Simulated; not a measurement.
**Single-point calculation of TiAl2**

TiAl2 (12 atoms in the cell), computed with DFT, PBEsol, plane waves, PAW, Ueff = 4 eV on Ti d, no spin polarisation.

The structure derives from an entry of the Crystallography Open Database. Figures and captions count atoms from 1; the log counts them from 0 in places.

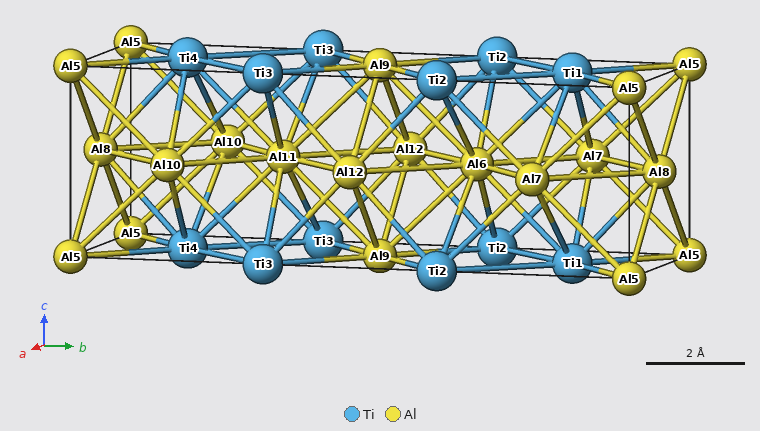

**Figure 1.** The input geometry (ball-and-stick view of the cell of the calculation, seen slightly off an axis; atoms are numbered from 1 in the order of the input). Near neighbours in the crystal (not all of them lie inside the picture): Ti has 10 Al at 2.71 to 2.84 Å and 2 Ti at 3.04 Å; Al has 8 Al at 2.82 to 2.90 Å and 4 Ti at 2.71 to 2.75 Å; Al has 6 Al at 2.73 to 2.90 Å and 6 Ti at 2.83 to 2.84 Å.

### Results in brief

```json
{"quantity": "outcome", "value": "converged"}
{"quantity": "space group (tolerance 0.01 Å)", "value": "Cmmm (65)"}
{"quantity": "electrons treated", "value": "72"}
{"quantity": "free energy", "value": "−14080.6734 eV"}
{"quantity": "Fermi energy", "value": "10.431 eV"}
{"quantity": "gap on the k-point mesh", "value": "none (metallic)"}
{"quantity": "pressure", "value": "0.73 GPa"}
{"quantity": "largest force (length of the vector)", "value": "0.360 eV/Å"}
{"quantity": "hardware", "value": "1 thread of Intel Xeon (Granite Rapids), 32 GiB of memory available, shared host"}
{"quantity": "wall time", "value": "56 s"}
{"quantity": "peak memory", "value": "1.8 GiB"}
```

### Remarks

Settings chosen away from the usual ones: hamiltonian.hubbard set to {"sites": [{"species": "Ti", "l": "d", "u_eff": 4.0}], "double_counting": "fll"}.

### Input
```yaml
crystal:
  lattice:
    - [4.0566945951, 0.0, 0.0]
    - [0.0, 11.9755665906, 0.0]
    - [0.0, 0.0, 3.9273810873]
  atoms:
    - { symbol: Ti, position: [0.5, 0.8443633547, 0.0] }
    - { symbol: Ti, position: [0.0, 0.6556366453, 0.0] }
    - { symbol: Ti, position: [0.0, 0.3443633547, 0.0] }
    - { symbol: Ti, position: [0.5, 0.1556366453, 0.0] }
    - { symbol: Al, position: [0.0, 0.0, 0.0] }
    - { symbol: Al, position: [0.5, 0.6734822025, 0.5] }
    - { symbol: Al, position: [0.0, 0.8265177975, 0.5] }
    - { symbol: Al, position: [0.5, 0.0, 0.5] }
    - { symbol: Al, position: [0.5, 0.5, 0.0] }
    - { symbol: Al, position: [0.0, 0.1734822025, 0.5] }
    - { symbol: Al, position: [0.5, 0.3265177975, 0.5] }
    - { symbol: Al, position: [0.0, 0.5, 0.5] }
basis:
  ecutwfc: 420
kpoints:
  mp_grid: { grid: [10, 4, 10] }
hamiltonian:
  xc: pbesol
  hubbard: { sites: [{ species: Ti, l: d, u_eff: 4.0 }], double_counting: fll }
scf:
  occupations: { method: gaussian, width: 0.1 }
output:
  forces: true
  eigenvalues: true
  stress: true
```

Run as:
```bash
dft run input.yaml --threads 1 --pin off --max-ram 2560MiB --backend cpu --events-out ev --progress --plain --runs-dir out
```

### The program's output
```
Ti: projections on atomic orbitals take those of the free atom [Ne] 3s2 3p6 3d2 4s2, of charge +0.00 (hamiltonian.pseudopotentials.projection_atoms); the dataset's partial waves leave at most 4.1e-7 of an orbital's norm unspanned inside its sphere
Al: projections on atomic orbitals take those of the free atom [Ne] 3s2 3p1, of charge +0.00 (hamiltonian.pseudopotentials.projection_atoms); the dataset's partial waves leave at most 3.3e-8 of an orbital's norm unspanned inside its sphere
Engine: dft, x86_64-unknown-linux-gnu
Pseudopotentials: kind: paw
Pseudopotential: Ti, paw, valence charge 12, recommended cutoff 420 eV (normal), Ti.paw
Pseudopotential: Al, paw, valence charge 3, recommended cutoff 420 eV (normal), Al.paw
Functional definition: PBEsol
  exchange = pbesol_x
  correlation = pbesol_c
Crystal: 12 atoms, lattice volume = 190.797 Å³
Basis set: ecut = 420 eV, 3729 PW (Γ), exchange–correlation on 60×162×54 points (8 copies of the dense FFT grid, shifted against one another)
Bands: 48, of which v1, the nominal top of the filled ones, is band 36 counted from 1 (35 counted from 0)
Symmetry: 16 space group operations
Space group: Cmmm (ITA 65), of the structure as read, at distance tolerance 5.8e-5 Å
k-points: 108 of 400
Non-local potential: Ti, projectors of the file, l = 0: 3, l = 1: 2, l = 2: 3, l = 3: 1
Non-local potential: Al, projectors of the file, l = 0: 2, l = 1: 2, l = 2: 1
PAW form: soft (Blöchl's): semilocal exchange-correlation on the pseudo side does not see the compensation charge
PAW frozen core: Ti, regenerated for the run's functional, and the local potential with it (the file was generated under x = pbe(κ = 0.804, μ = 0.2195149727645171), c = pbe(β = 0.06672455060314922))
PAW frozen core: Al, regenerated for the run's functional, and the local potential with it (the file was generated under x = pbe(κ = 0.804, μ = 0.2195149727645171), c = pbe(β = 0.06672455060314922))
PAW one-centre angular grid: Ti, 590 points (default); XC on 64 Gauss nodes
PAW one-centre angular grid: Al, 110 points (default); XC on 64 Gauss nodes
Initial density: superposition of atomic densities (chi_scale 0.1, normalization cell, long waves of neutral atoms under a Hubbard term (reshape's long-wave potential 0.00 eV rms, cloud 2.81 Å wide))
Initial wavefunctions: pseudopotential atomic-orbital guess
Functional: x = pbesol(κ = 0.804, μ = 0.12345679012345678), c = pbesol(β = 0.046)
SCF iter   1: F=—  HF=-14081.709478 eV  |F-HF|=—  |Δ(HF+E_count)|=         —  Δρ=6.06e-2  dr2=8.72e0  ethr=3.10e-3  ⟨swp⟩=7.6  Hψ=24458  notcnv=0
preconditioner: auto → Kerker (q_TF=auto, 2.319 Å⁻¹)  [metal: Δε(μ)=0.018 eV  Ē_g=5.320 eV  σ=0.100 eV  W_gap=0.10  n_scr=48 (ndim 8)  ℏωp=17.0 eV  f_vac=0.000  D(μ)=4.92/eV (n_scr^D=28)]
SCF iter   2: F=—  HF=-14080.372415 eV  |F-HF|=—  |Δ(HF+E_count)|=    1.34e0  Δρ=2.64e-2  dr2=2.05e0  ethr=3.10e-3  ⟨swp⟩=3.4  Hψ=11928  notcnv=0  defer=391
SCF iter   3: F=—  HF=-14080.603037 eV  |F-HF|=—  |Δ(HF+E_count)|=   2.31e-1  Δρ=1.62e-2  dr2=8.19e-1  ethr=2.85e-3  ⟨swp⟩=2.9  Hψ=6600  notcnv=0  defer=400
SCF iter   4: F=—  HF=-14080.665200 eV  |F-HF|=—  |Δ(HF+E_count)|=   6.22e-2  Δρ=3.36e-3  dr2=3.11e-2  ethr=1.14e-3  ⟨swp⟩=3.3  Hψ=9243  notcnv=0  defer=414
SCF iter   5: F=—  HF=-14080.677180 eV  |F-HF|=—  |Δ(HF+E_count)|=   1.20e-2  Δρ=2.93e-3  dr2=2.36e-2  ethr=4.32e-5  ⟨swp⟩=2.2  Hψ=7767  notcnv=0  defer=383
SCF iter   6: F=—  HF=-14080.673420 eV  |F-HF|=—  |Δ(HF+E_count)|=   3.76e-3  Δρ=2.99e-4  dr2=1.94e-4  ethr=3.27e-5  ⟨swp⟩=2.1  Hψ=6103  notcnv=0  defer=384
SCF iter   7: F=—  HF=-14080.673401 eV  |F-HF|=—  |Δ(HF+E_count)|=   1.87e-5  Δρ=5.54e-5  dr2=4.48e-6  ethr=2.69e-7  ⟨swp⟩=2.8  Hψ=8530  notcnv=0  defer=384
SCF iter   8: F=—  HF=-14080.673405 eV  |F-HF|=—  |Δ(HF+E_count)|=   3.89e-6  Δρ=2.42e-5  dr2=1.18e-6  ethr=6.22e-9  ⟨swp⟩=2.0  Hψ=6892  notcnv=0  defer=404
SCF iter   9: F=-14080.673406 eV  HF=-14080.673406 eV  |F-HF|=1.64e-8  |Δ(HF+E_count)|=   2.67e-7  Δρ=5.91e-6  dr2=3.94e-8  ethr=1.39e-10  ⟨swp⟩=11.0  Hψ=25908  notcnv=0
SCF 1 converged in 9 iterations: F = -14080.673406 eV  dr2 = 3.94e-8
  greatest PAW one-centre occupation: 0.999 electrons in one spin orbital (limit 2), on the Ti atom at site 3 (counted from 0), in its partial waves of l = 0
SCF converged after 9 iterations
Free energy (F): -14080.673406 eV
Harris-Foulkes:  -14080.673406 eV  (|F-HF|=1.64e-8)
Internal energy: -14080.647638 eV  (E = F + TS)
E sigma→0 (E₀):  -14080.660522 eV
Entropy (-TS):   -0.025767 eV (-2.147 meV/atom)
Fermi energy:    10.431305 eV
--- Per-component energies (eV) ---
  E_band       = -652.054356
  E_kinetic    = 1277.581126
  E_local      = -4646.891910  (includes V_loc(G=0)·N_el)
  E_nonlocal   = 121.203434
  E_hartree    = 2012.115351
  E_xc         = -706.163105
  E_vxc        = -724.558522  (∫ρ·V_xc dr)
  E_hubbard    = 15.681092  (on-site DFT+U / exact-exchange correction)
  E_vhub       = 7.407651  (the Hubbard potential's part of the band-sum identity)
  E_paw        = -7728.861789  (= ΣΔE_a)
  E_vpaw       = -711.026501  (= ΣTr[D̂ρ^β])
  E_aug_tail   = 0.000437  (compensation charges beyond the density's cutoff)
  E_ewald      = -4426.022923
  E_core_change = 0.710649  (= ΣΔE_core)
  E_smearing   = -0.025767  (= −TS)
  E_closure    = -0.000000  (closes the sum)
  Σ components = -14080.673406   (vs F -14080.673406, Δ=0.00e0)
--- Forces (eV/Å), atoms counted from 1 ---
  atom   1  Ti     0.00000000    -0.36033893    -0.00000000
  atom   2  Ti     0.00000000     0.36033893     0.00000000
  atom   3  Ti    -0.00000000    -0.36033893    -0.00000000
  atom   4  Ti     0.00000000     0.36033893     0.00000000
  atom   5  Al     0.00000000     0.00000000     0.00000000
  atom   6  Al    -0.00000000    -0.11080011    -0.00000000
  atom   7  Al    -0.00000000     0.11080011     0.00000000
  atom   8  Al     0.00000000    -0.00000000     0.00000000
  atom   9  Al     0.00000000     0.00000000    -0.00000000
  atom  10  Al    -0.00000000    -0.11080011    -0.00000000
  atom  11  Al    -0.00000000     0.11080011     0.00000000
  atom  12  Al     0.00000000     0.00000000     0.00000000
  max |Σ_I F_I| component: 1.11e-16 eV/Å
--- Stress (GPa, compression-positive) ---
       -3.937631      -0.000000      -0.000000
       -0.000000       1.389885       0.000000
       -0.000000       0.000000       4.745410
  P = ⅓ Tr σ = 0.7326 GPa (7.326 kbar)
--- Band table (eV; the first three rows and the last of 108) ---
  k-point 0: bands = ["-46.7990", "-46.7981", "-46.7748", "-46.7734", "-23.3298", "-23.3285", "-23.3034", "-23.3020", "-23.1412", "-23.1398", "-23.1207", "-23.1026", "-23.0508", "-23.0494", "-23.0015", "-22.9830", "0.2701", "0.9853", "1.8221", "4.3874", "4.5052", "7.9143", "8.1180", "8.2331", "8.5504", "8.6009", "8.6441", "8.7095", "8.7940", "9.0306", "9.2211", "9.2413", "9.4580", "9.8061", "9.8533", "10.1505", "10.7266", "10.8335", "10.9769", "11.0516", "11.1032", "11.5712", "11.7610", "11.8255", "11.8996", "12.0794", "12.9553", "13.0076"]
  k-point 1: bands = ["-46.7989", "-46.7980", "-46.7747", "-46.7734", "-23.3318", "-23.3304", "-23.3051", "-23.3037", "-23.1411", "-23.1396", "-23.1205", "-23.1024", "-23.0507", "-23.0492", "-23.0013", "-22.9828", "0.3693", "1.0786", "1.9171", "4.4403", "4.5960", "7.5780", "7.7077", "7.9869", "8.1532", "8.2906", "8.3216", "9.0223", "9.1107", "9.1406", "9.2110", "9.2468", "9.3104", "9.7272", "10.0871", "10.3300", "10.6082", "10.9658", "10.9700", "11.0035", "11.3915", "11.5299", "11.6993", "11.8191", "11.9047", "12.1125", "12.9843", "13.1236"]
  k-point 2: bands = ["-46.7986", "-46.7978", "-46.7746", "-46.7734", "-23.3372", "-23.3355", "-23.3097", "-23.3081", "-23.1407", "-23.1392", "-23.1199", "-23.1019", "-23.0504", "-23.0489", "-23.0008", "-22.9826", "0.6638", "1.3558", "2.1946", "4.5798", "4.8636", "6.3259", "6.5548", "7.5999", "8.1638", "8.2341", "8.4602", "8.8714", "8.8851", "8.9304", "8.9946", "9.0991", "9.8288", "9.8586", "10.0405", "10.5059", "10.7748", "10.8627", "10.9878", "11.2293", "11.2766", "11.6089", "11.7788", "11.8865", "12.1877", "12.3001", "13.0702", "13.1167"]
  k-point 107: bands = ["-46.7860", "-46.7860", "-46.7851", "-46.7851", "-23.3349", "-23.3349", "-23.3327", "-23.3327", "-23.1503", "-23.1503", "-23.1466", "-23.1466", "-23.0121", "-23.0121", "-23.0010", "-23.0010", "4.0776", "4.0776", "4.7007", "4.7007", "4.9905", "4.9905", "5.6085", "5.6085", "6.0990", "6.0990", "6.7317", "6.7317", "7.7205", "7.7205", "8.3489", "8.3489", "8.9832", "8.9832", "9.3283", "9.3283", "9.5525", "9.5525", "11.8776", "11.8776", "12.0432", "12.0432", "12.1725", "12.1725", "12.4085", "12.4085", "12.4611", "12.4611"]
Occupation matrices written to [file]
```

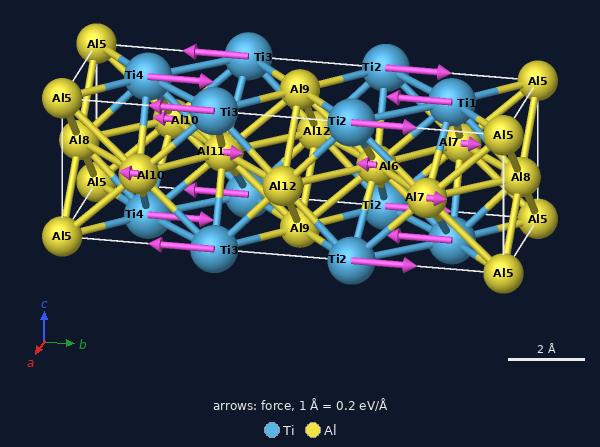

**Figure 2.** Forces on the atoms as pink arrows (ball-and-stick view of the cell of the calculation, seen at an oblique angle; atoms are numbered from 1 in the order of the input). The largest act on all 4 Ti atoms (0.36 eV/Å); Al6, Al7, Al10, Al11 (0.11 eV/Å). The geometry is not a stationary point of this energy.
